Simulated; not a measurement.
# Structure of MgS

MgS in the cubic space group F4̄3m; a = 5.652 Å. Cell and atoms were relaxed with PBEsol.

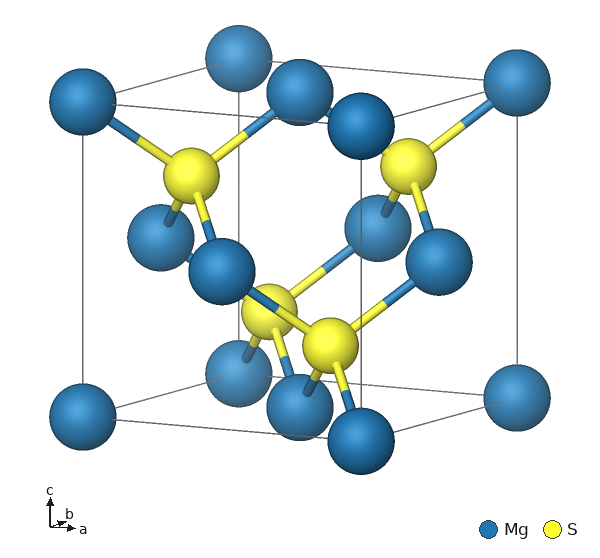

The picture shows more atoms than one cell owns: a corner is shared by eight cells, an edge by four and a face by two. That gives:

```
element        place  drawn  share of each  atoms
     Mg  at a corner      8            1/8      1
     Mg    on a face      6            1/2      3
      S       inside      4              1      4
```

So the cell holds 4 Mg and 4 S, which is four formula units of MgS.

Its volume is 180.53 Å³ and the atoms in it weigh 225.46 u, so the density is 225.46 × 1.6605 / 180.53 = 2.07 g/cm³.

This is not the usual form of MgS, which has the space group Fm3̄m.

The run (cell relaxation, PBEsol, MgS, 2 atoms, k-mesh 8×8×8, cutoff 420 eV) took 2.1 s on 2 threads of Arm Neoverse V1, shared host.
